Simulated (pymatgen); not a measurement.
# Sr₂MgMoO₆: powder lines when the lattice is scaled

Sr₂MgMoO₆ (space group I4/m, No. 87); a = 5.639 Å and c = 8.040 Å (computed by DFT). Kinematic patterns for Mo Kα₁ radiation (0.7093 Å), computed for this cell and for copies with all axes scaled by −1.0 % and +2.0 %.

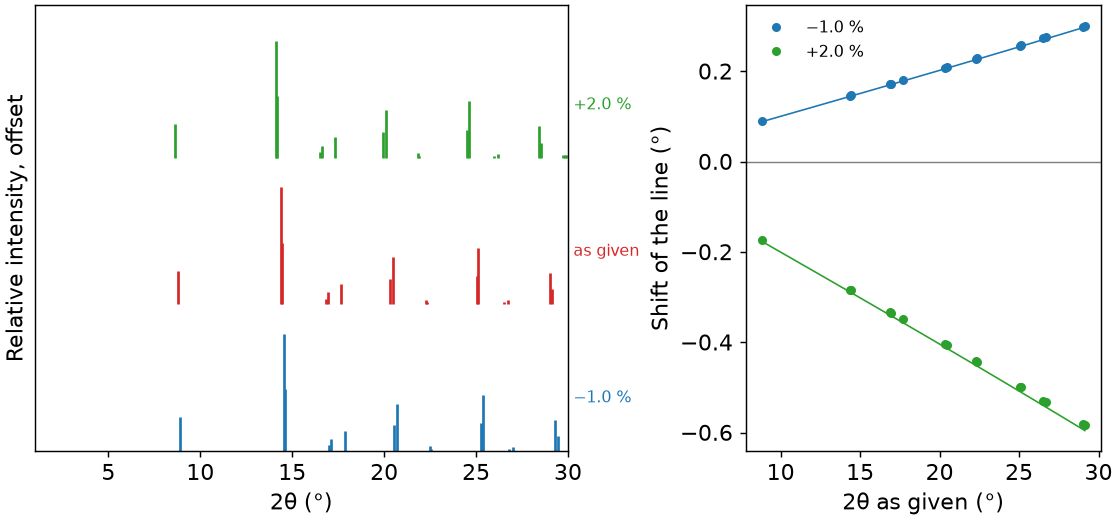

When every axis grows by 2.0 %, (101) at 8.81° moves by −0.17° and (400) at 29.14° by −0.58°. Differentiating Bragg's law gives Δ(2θ) = −2 tan θ · Δd/d (the curves on the right), so the same strain shifts lines at high angles most. That's why lattice constants are best taken from them. The structure is taken as given: this run doesn't tell whether it is the form that the compound takes at room conditions.

Wall times of the underlying runs (pymatgen, X-ray powder pattern, Sr2MgMoO6): 3 runs, 1.6 s each, on 1 thread of Arm Neoverse V1, shared host.
